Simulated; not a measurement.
W₃N₄: single-point calculation

W₃N₄ (Pm-3m, 7 atoms in the cell), computed with DFT PBE, spin-orbit coupling, plane waves, PAW.

The structure derives from an entry of the Crystallography Open Database. It belongs to a series of runs on one base structure; here: spin orbit: on.

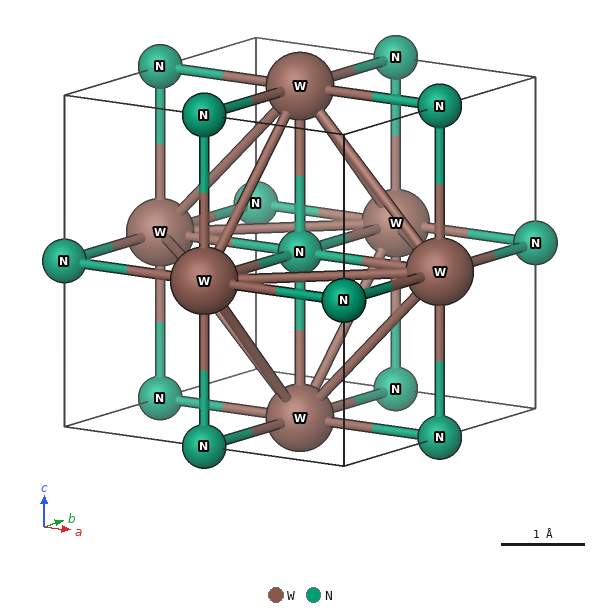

**Figure 1.** The input geometry (ball-and-stick view of the cell of the calculation, seen at an oblique angle).

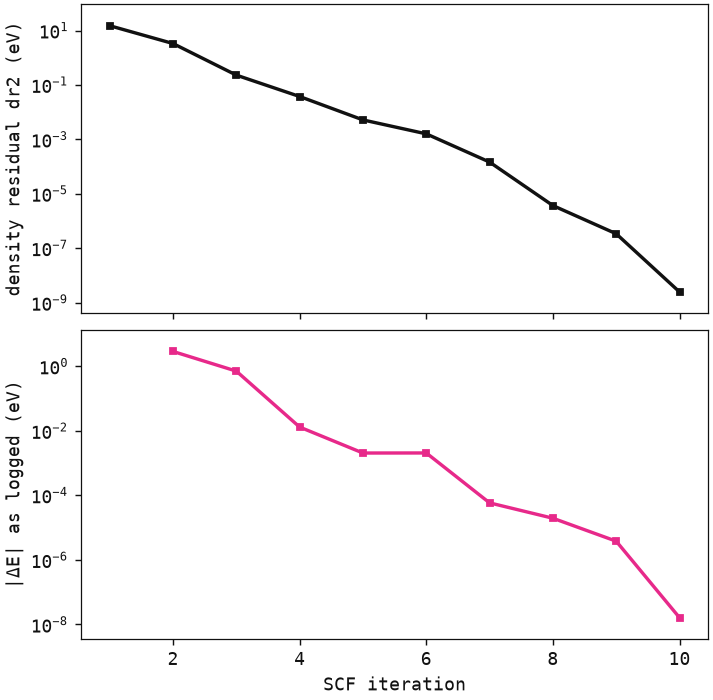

**Figure 2.** Convergence of the self-consistent field: density residual dr2 and size of the energy change against the SCF iteration. The residual falls at every step.

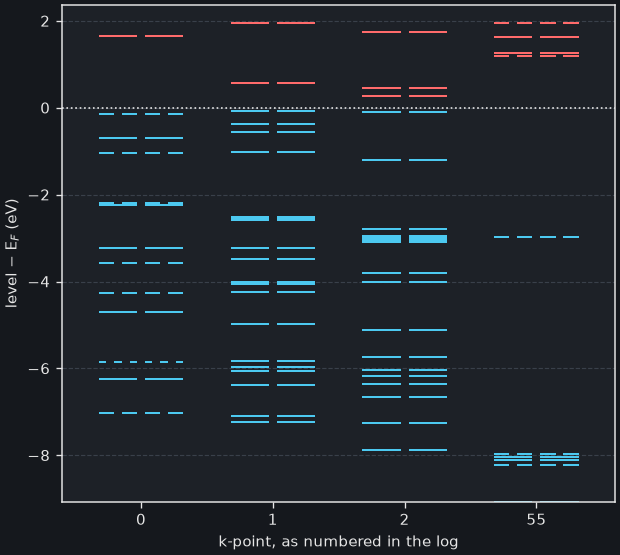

**Figure 3.** Kohn–Sham levels near the Fermi level (dotted) at the few k-points that the log prints; levels within 0.02 eV of each other stand side by side. The system is metallic on the full mesh.

The input that produced these results follows, with the program's output.

The input:
```yaml
crystal:
  lattice:
    - [4.122, 0.0, 0.0]
    - [0.0, 4.122, 0.0]
    - [0.0, 0.0, 4.122]
  atoms:
    - { symbol: W, position: [0.5, 0.5, 0.0] }
    - { symbol: W, position: [0.0, 0.5, 0.5] }
    - { symbol: W, position: [0.5, 0.0, 0.5] }
    - { symbol: "N", position: [0.5, 0.5, 0.5] }
    - { symbol: "N", position: [0.5, 0.0, 0.0] }
    - { symbol: "N", position: [0.0, 0.5, 0.0] }
    - { symbol: "N", position: [0.0, 0.0, 0.5] }
basis:
  ecutwfc: 420
kpoints:
  mp_grid: { grid: [10, 10, 10] }
hamiltonian:
  xc: pbe
scf:
  occupations: { method: gaussian, width: 0.1 }
output:
  forces: true
  stress: true
  eigenvalues: true
  populations: true
magnetization:
  noncollinear: true
  spin_orbit: true
```

Command:
```bash
dft run input.yaml --threads 2 --pin off --max-ram 5120MiB --backend cpu --events-out ev --progress --plain --runs-dir out
```

Log:
```
Engine: dft, x86_64-unknown-linux-gnu
Pseudopotentials: kind: paw_fr
Pseudopotential: W, paw_fr, valence charge 14, recommended cutoff 420 eV (normal), W.paw#standard-fr
Pseudopotential: N, paw_fr, valence charge 5, recommended cutoff 420 eV (normal), N.paw#standard-fr
Functional definition: PBE
  parameter kappa = 0.804
  parameter beta = 0.06672455060314922
  exchange = pbe_x(kappa = kappa, mu = beta*pi^2/3)
  correlation = pbe_c(beta = beta)
non-collinear run that drives no moment, with spin-orbit: no starting moment large enough to seed its density (crystal.atoms[].spin), no starting occupations that ask for one, no magnetisation constraint and no magnetic field, so the semilocal B_xc is pinned to zero
Crystal: 7 atoms, lattice volume = 70.036 Å³
Basis set: ecut = 420 eV, 1357 PW (Γ), exchange–correlation on 60×60×60 points (8 copies of the dense FFT grid, shifted against one another)
Bands: 76, of which v1, the nominal top of the filled ones, is band 62 counted from 1 (61 counted from 0)
Symmetry: 48 space group operations + 48 with time reversal
Magnetic group: BNS 221.93 (UNI 1595), of the structure as read, at distance tolerance 4.1e-5 Å
k-points: 56 of 1000
Projection manifold: j_resolved (fully-relativistic pseudo-atomic orbitals)
Non-local potential: W, projectors of the file, l = 0: 3, l = 1: 4, l = 2: 4, l = 3: 2
Non-local potential: N, projectors of the file, l = 0: 2, l = 1: 4, l = 2: 2
PAW form: soft (Blöchl's): semilocal exchange-correlation on the pseudo side does not see the compensation charge
PAW one-centre angular grid: W, 590 points (default); XC on 64 Gauss nodes
PAW one-centre angular grid: N, 110 points (default); XC on 64 Gauss nodes
Initial density: superposition of atomic densities (chi_scale 0.1, normalization cell, long waves kept (reshape's long-wave potential 0.00 eV rms))
Initial wavefunctions: pseudopotential atomic-orbital guess
Functional: x = pbe(κ = 0.804, μ = 0.2195149727645171), c = pbe(β = 0.06672455060314922)
SCF iter   1: F=—  HF=-32767.850910 eV  |F-HF|=—  |Δ(HF+E_count)|=         —  Δρ=1.38e-1  dr2=1.50e1  dr2_m=0.00e0 (ungated)  ethr=3.10e-3  |M|=0.00e0 ∫|m|=0.00e0 μB  |m|>n=0.0e0 m-floor=0.0e0 τ_xc=0.0e0  β_m=0.30  ⟨swp⟩=6.2  Hψ=9939  notcnv=0
preconditioner: auto → Kerker (q_TF=auto, 2.673 Å⁻¹)  [metal: Δε(μ)=0.011 eV  Ē_g=10.641 eV  σ=0.100 eV  W_gap=0.06  n_scr=26 (ndim 8)  ℏωp=27.4 eV  f_vac=0.000  D(μ)=2.97/eV (n_scr^D=26)]
spin=Noncollinear: Kerker preconditioning applied to the charge; magnetization (m_x, m_y, m_z) channels mix plain (no charge-response kernel on spin).
SCF iter   2: F=—  HF=-32764.989070 eV  |F-HF|=—  |Δ(HF+E_count)|=    2.86e0  Δρ=6.66e-2  dr2=3.32e0  dr2_m=0.00e0 (ungated)  ethr=3.10e-3  |M|=0.00e0 ∫|m|=0.00e0 μB  |m|>n=0.0e0 m-floor=0.0e0 τ_xc=0.0e0  β_m=0.43  ⟨swp⟩=2.9  Hψ=3858  notcnv=0  defer=352
SCF iter   3: F=—  HF=-32764.286312 eV  |F-HF|=—  |Δ(HF+E_count)|=   7.03e-1  Δρ=2.55e-2  dr2=2.29e-1  dr2_m=0.00e0 (ungated)  ethr=3.10e-3  |M|=0.00e0 ∫|m|=0.00e0 μB  |m|>n=0.0e0 m-floor=0.0e0 τ_xc=0.0e0  β_m=0.71  ⟨swp⟩=2.8  Hψ=3437  notcnv=0  defer=350
SCF iter   4: F=—  HF=-32764.273302 eV  |F-HF|=—  |Δ(HF+E_count)|=   1.30e-2  Δρ=6.57e-3  dr2=3.75e-2  dr2_m=0.00e0 (ungated)  ethr=3.70e-4  |M|=0.00e0 ∫|m|=0.00e0 μB  |m|>n=0.0e0 m-floor=0.0e0 τ_xc=0.0e0  β_m=0.78  ⟨swp⟩=2.6  Hψ=3130  notcnv=0  defer=360
SCF iter   5: F=—  HF=-32764.271259 eV  |F-HF|=—  |Δ(HF+E_count)|=   2.04e-3  Δρ=2.05e-3  dr2=5.17e-3  dr2_m=0.00e0 (ungated)  ethr=6.05e-5  |M|=0.00e0 ∫|m|=0.00e0 μB  |m|>n=0.0e0 m-floor=0.0e0 τ_xc=0.0e0  β_m=0.89  ⟨swp⟩=2.0  Hψ=2989  notcnv=0  defer=360
SCF iter   6: F=—  HF=-32764.273312 eV  |F-HF|=—  |Δ(HF+E_count)|=   2.05e-3  Δρ=1.12e-3  dr2=1.59e-3  dr2_m=0.00e0 (ungated)  ethr=8.34e-6  |M|=0.00e0 ∫|m|=0.00e0 μB  |m|>n=0.0e0 m-floor=0.0e0 τ_xc=0.0e0  β_m=0.95  ⟨swp⟩=2.0  Hψ=2937  notcnv=0  defer=360
SCF iter   7: F=—  HF=-32764.273371 eV  |F-HF|=—  |Δ(HF+E_count)|=   5.83e-5  Δρ=4.96e-4  dr2=1.46e-4  dr2_m=0.00e0 (ungated)  ethr=2.56e-6  |M|=0.00e0 ∫|m|=0.00e0 μB  |m|>n=0.0e0 m-floor=0.0e0 τ_xc=0.0e0  β_m=0.91  ⟨swp⟩=2.0  Hψ=2894  notcnv=0  defer=360
SCF iter   8: F=—  HF=-32764.273390 eV  |F-HF|=—  |Δ(HF+E_count)|=   1.95e-5  Δρ=7.11e-5  dr2=3.68e-6  dr2_m=0.00e0 (ungated)  ethr=2.36e-7  |M|=0.00e0 ∫|m|=0.00e0 μB  |m|>n=0.0e0 m-floor=0.0e0 τ_xc=0.0e0  β_m=0.95  ⟨swp⟩=2.0  Hψ=3006  notcnv=0  defer=360
SCF iter   9: F=—  HF=-32764.273394 eV  |F-HF|=—  |Δ(HF+E_count)|=   3.79e-6  Δρ=1.95e-5  dr2=3.38e-7  dr2_m=0.00e0 (ungated)  ethr=5.93e-9  |M|=0.00e0 ∫|m|=0.00e0 μB  |m|>n=0.0e0 m-floor=0.0e0 τ_xc=0.0e0  β_m=0.98  ⟨swp⟩=2.8  Hψ=3336  notcnv=0  defer=360
SCF iter  10: F=-32764.273394 eV  HF=-32764.273394 eV  |F-HF|=4.55e-10  |Δ(HF+E_count)|=   1.62e-8  Δρ=2.00e-6  dr2=2.46e-9  dr2_m=0.00e0 (ungated)  ethr=1.61e-10  |M|=0.00e0 ∫|m|=0.00e0 μB  |m|>n=0.0e0 m-floor=0.0e0 τ_xc=0.0e0  ⟨swp⟩=13.7  Hψ=9988  notcnv=0
SCF 1 converged in 10 iterations: F = -32764.273394 eV  dr2 = 2.46e-9
  greatest PAW one-centre occupation: 1.000 electrons in one spin orbital (limit 2), on the W atom at site 2 (counted from 0), in its partial waves of l = 0
SCF converged after 10 iterations
Magnetization: |M| = 0.0000 μB,  M = (+0.0000, +0.0000, +0.0000) μB
Absolute magnetization: 0.0000 μB (∫|m|)
  site 0: m = (+0.0000, +0.0000, +0.0000) μB, |m| = 0.0000 μB  (R = 0.85 Å)
  site 1: m = (+0.0000, +0.0000, +0.0000) μB, |m| = 0.0000 μB  (R = 0.85 Å)
  site 2: m = (+0.0000, +0.0000, +0.0000) μB, |m| = 0.0000 μB  (R = 0.85 Å)
  site 3: m = (+0.0000, +0.0000, +0.0000) μB, |m| = 0.0000 μB  (R = 0.85 Å)
  site 4: m = (+0.0000, +0.0000, +0.0000) μB, |m| = 0.0000 μB  (R = 0.85 Å)
  site 5: m = (+0.0000, +0.0000, +0.0000) μB, |m| = 0.0000 μB  (R = 0.85 Å)
  site 6: m = (+0.0000, +0.0000, +0.0000) μB, |m| = 0.0000 μB  (R = 0.85 Å)
Free energy (F): -32764.273394 eV
Harris-Foulkes:  -32764.273394 eV  (|F-HF|=4.55e-10)
Internal energy: -32764.261708 eV  (E = F + TS)
E sigma→0 (E₀):  -32764.267551 eV
Entropy (-TS):   -0.011686 eV (-1.669 meV/atom)
Fermi energy:    20.416784 eV
--- Per-component energies (eV) ---
  E_band       = -220.304445
  E_kinetic    = 1898.139798
  E_local      = -2819.651983  (includes V_loc(G=0)·N_el)
  E_nonlocal   = 168.356328
  E_hartree    = 1005.631725
  E_xc         = -1046.374549
  E_vxc        = -1029.853181  (∫ρ·V_xc dr)
  E_paw        = -26259.499076  (= ΣΔE_a)
  E_vpaw       = -448.560305  (= ΣTr[D̂ρ^β])
  E_aug_tail   = 0.000264  (compensation charges beyond the density's cutoff)
  E_ewald      = -5710.864215
  E_smearing   = -0.011686  (= −TS)
  E_closure    = 0.000000  (closes the sum)
  Σ components = -32764.273394   (vs F -32764.273394, Δ=0.00e0)
--- Forces (eV/Å), atoms counted from 1 ---
  atom   1  W      0.00000000     0.00000000    -0.00000000
  atom   2  W      0.00000000    -0.00000000     0.00000000
  atom   3  W      0.00000000    -0.00000000     0.00000000
  atom   4  N     -0.00000000     0.00000000     0.00000000
  atom   5  N      0.00000000     0.00000000    -0.00000000
  atom   6  N      0.00000000    -0.00000000    -0.00000000
  atom   7  N      0.00000000     0.00000000     0.00000000
  max |Σ_I F_I| component: 7.78e-29 eV/Å
--- Stress (GPa, compression-positive) ---
       26.977794       0.000000      -0.000000
       -0.000000      26.977794       0.000000
       -0.000000       0.000000      26.977794
  P = ⅓ Tr σ = 26.9778 GPa (269.778 kbar)
--- Band table (eV; the first three rows and the last of 56) ---
  k-point 0: bands = ["-55.1069", "-55.1069", "-55.0161", "-55.0161", "-55.0161", "-55.0161", "-26.6640", "-26.6640", "-26.6640", "-26.6640", "-26.3990", "-26.3990", "-17.4540", "-17.4540", "-17.0954", "-17.0954", "-17.0954", "-17.0954", "-16.7436", "-16.7436", "-16.5505", "-16.5505", "-16.5505", "-16.5505", "0.3503", "0.3503", "2.7098", "2.7098", "3.8321", "3.8321", "3.8321", "3.8321", "13.3884", "13.3884", "13.3884", "13.3884", "14.1775", "14.1775", "14.5609", "14.5609", "14.5609", "14.5609", "14.5709", "14.5709", "15.7102", "15.7102", "16.1423", "16.1423", "16.1423", "16.1423", "16.8490", "16.8490", "16.8490", "16.8490", "17.1953", "17.1953", "18.1889", "18.1889", "18.2164", "18.2164", "18.2164", "18.2164", "19.3806", "19.3806", "19.3806", "19.3806", "19.7306", "19.7306", "20.2814", "20.2814", "20.2814", "20.2814", "22.0579", "22.0579", "23.0797", "23.0797"]
  k-point 1: bands = ["-55.1049", "-55.1049", "-55.0181", "-55.0181", "-55.0161", "-55.0161", "-26.6641", "-26.6641", "-26.6585", "-26.6585", "-26.4050", "-26.4050", "-17.4422", "-17.4422", "-17.0951", "-17.0951", "-17.0870", "-17.0870", "-16.7473", "-16.7473", "-16.5712", "-16.5712", "-16.5585", "-16.5585", "0.4364", "0.4364", "2.7790", "2.7790", "3.8385", "3.8385", "3.9172", "3.9172", "13.1782", "13.1782", "13.3181", "13.3181", "14.0258", "14.0258", "14.3662", "14.3662", "14.4480", "14.4480", "14.5960", "14.5960", "15.4290", "15.4290", "16.1864", "16.1864", "16.3555", "16.3555", "16.4095", "16.4095", "16.9348", "16.9348", "17.1779", "17.1779", "17.8232", "17.8232", "17.8820", "17.8820", "17.9128", "17.9128", "19.3870", "19.3870", "19.8667", "19.8667", "20.0354", "20.0354", "20.3482", "20.3482", "20.9905", "20.9905", "22.3579", "22.3579", "23.0340", "23.0340"]
  k-point 2: bands = ["-55.0993", "-55.0993", "-55.0238", "-55.0238", "-55.0161", "-55.0161", "-26.6643", "-26.6643", "-26.6427", "-26.6427", "-26.4221", "-26.4221", "-17.4087", "-17.4087", "-17.0934", "-17.0934", "-17.0631", "-17.0631", "-16.7586", "-16.7586", "-16.6283", "-16.6283", "-16.5794", "-16.5794", "0.6726", "0.6726", "2.9653", "2.9653", "3.8585", "3.8585", "4.1527", "4.1527", "12.5421", "12.5421", "13.1482", "13.1482", "13.7464", "13.7464", "14.0589", "14.0589", "14.2377", "14.2377", "14.3808", "14.3808", "14.6828", "14.6828", "15.3050", "15.3050", "16.4164", "16.4164", "16.6175", "16.6175", "17.3359", "17.3359", "17.3781", "17.3781", "17.4191", "17.4191", "17.4531", "17.4531", "17.6341", "17.6341", "19.2120", "19.2120", "20.3213", "20.3213", "20.6820", "20.6820", "20.8719", "20.8719", "22.1501", "22.1501", "22.8051", "22.8051", "22.8371", "22.8371"]
  k-point 55: bands = ["-55.0462", "-55.0462", "-55.0462", "-55.0462", "-55.0462", "-55.0462", "-26.6097", "-26.6097", "-26.5776", "-26.5776", "-26.5776", "-26.5776", "-17.4941", "-17.4941", "-17.2701", "-17.2701", "-16.9570", "-16.9570", "-16.9570", "-16.9570", "-16.4788", "-16.4788", "-16.4788", "-16.4788", "3.5652", "3.5652", "5.5216", "5.5216", "5.5216", "5.5216", "5.9115", "5.9115", "9.1101", "9.1101", "9.1101", "9.1101", "9.1584", "9.1584", "11.3494", "11.3494", "12.1897", "12.1897", "12.1897", "12.1897", "12.3180", "12.3180", "12.3838", "12.3838", "12.4441", "12.4441", "12.4441", "12.4441", "17.4422", "17.4422", "17.4422", "17.4422", "21.6139", "21.6139", "21.6139", "21.6139", "21.6802", "21.6802", "22.0379", "22.0379", "22.3637", "22.3637", "22.3637", "22.3637", "23.2859", "23.2859", "23.2859", "23.2859", "23.5407", "23.5407", "25.9939", "25.9939"]
--- Löwdin populations: 7 sites ---
  site symbol       q [e]
     0      W     13.0039
     1      W     13.0039
     2      W     13.0039
     3      N      5.6547
     4      N      5.6847
     5      N      5.6847
     6      N      5.6847
  spilling = 0.004506 (of n_electrons = 62.000000)
```

File populations.tsv:
```
# site	symbol	l	j	q
# orbitals = lowdin
# n_electrons = 62.000000
# spilling = 0.004506
0	W	0_5S	0.5	1.958328
0	W	0_6S	0.5	0.481743
0	W	1_5P	0.5	1.996298
0	W	1_5P	1.5	3.989535
0	W	2_5D	1.5	1.972032
0	W	2_5D	2.5	2.606010
1	W	0_5S	0.5	1.958328
1	W	0_6S	0.5	0.481743
1	W	1_5P	0.5	1.996298
1	W	1_5P	1.5	3.989535
1	W	2_5D	1.5	1.972032
1	W	2_5D	2.5	2.606010
2	W	0_5S	0.5	1.958328
2	W	0_6S	0.5	0.481743
2	W	1_5P	0.5	1.996298
2	W	1_5P	1.5	3.989535
2	W	2_5D	1.5	1.972032
2	W	2_5D	2.5	2.606010
3	N	0_2S	0.5	1.413500
3	N	1_2P	0.5	1.424742
3	N	1_2P	1.5	2.816501
4	N	0_2S	0.5	1.527474
4	N	1_2P	0.5	1.400594
4	N	1_2P	1.5	2.756621
5	N	0_2S	0.5	1.527474
5	N	1_2P	0.5	1.400594
5	N	1_2P	1.5	2.756621
6	N	0_2S	0.5	1.527474
6	N	1_2P	0.5	1.400594
6	N	1_2P	1.5	2.756621
```

Results in brief:

```tsv
quantity	value
outcome	converged
space group (tolerance 0.01 Å)	Pm-3m (221)
electrons treated	62
free energy	−32764.2734 eV
Fermi energy	20.417 eV
gap on the k-point mesh	none (metallic)
net moment of the cell	0.00 μB
integrated absolute moment	0.00 μB
pressure	26.98 GPa
largest force (length of the vector)	under 0.001 eV/Å
hardware	2 threads of Intel Xeon @ 2.70GHz, 189 GiB of memory available, shared host
wall time	64 s (CPU time 2.1 min)
peak memory	0.81 GiB
```

The cell is under a pressure of 27 GPa at this level, so it is not at its equilibrium volume.
